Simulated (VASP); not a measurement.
# Bands of LaBiS₂O along high-symmetry lines, by element

LaBiS₂O (space group P4/nmm, No. 129), with a = 4.055 Å and c = 14.173 Å. Computed with PBEsol and spin–orbit coupling in VASP (5 × 5 × 2 k-points). The size of the dots shows how much of each state lies on each element, as shares of the weight projected on atoms.

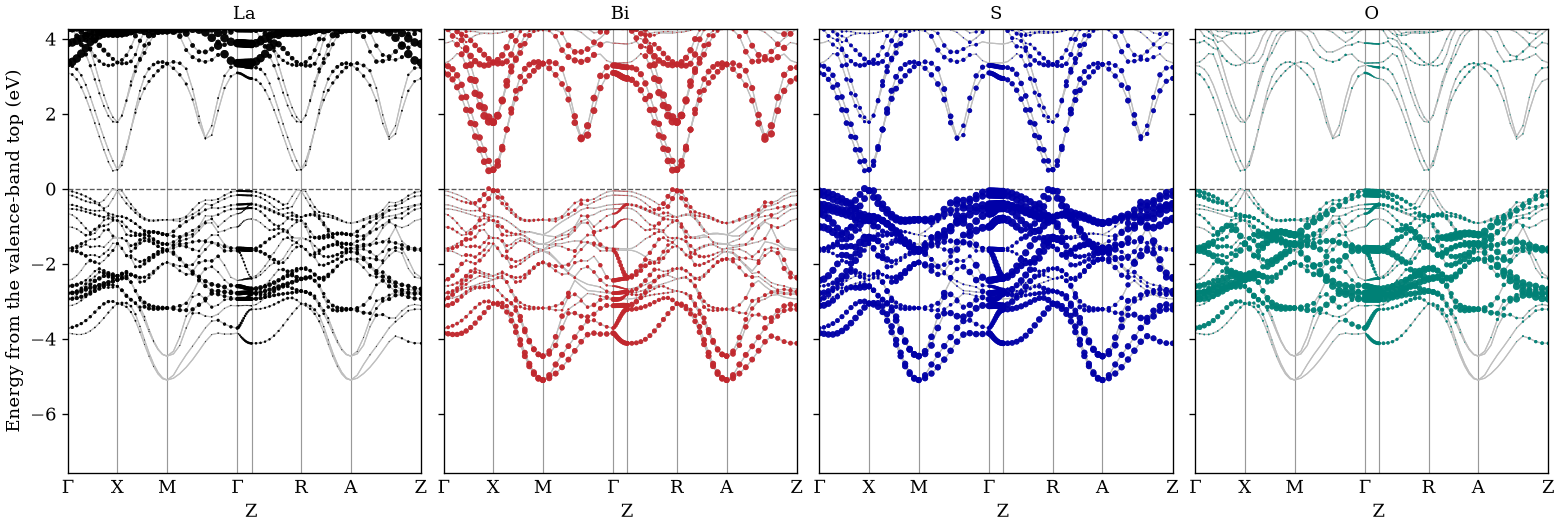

At the valence-band top, between X and Γ (about 9 % of the way from X), 67 % of the weight lies on S, 30 % on Bi, 2 % on O and 1 % on La. At the conduction-band bottom, between X and Γ (about 9 % of the way from X), 62 % of the weight lies on Bi, 32 % on S, 3 % on La and 3 % on O. Both band edges lie between X and Γ (about 9 % of the way from X) on this path. The gap is 0.47 eV and direct on this path, to within 0.01 eV. PBEsol as a rule gives too small a gap, so the measured one is probably larger.

Cost of the run (VASP, SCF and bands, PBEsol, spin-orbit, LaBiS2O, 10 atoms, k-mesh 5×5×2, cutoff 520 eV): 19 min of wall time on 8 MPI ranks of Intel Xeon Platinum 8375C at 2.90GHz (Ice Lake), shared host.
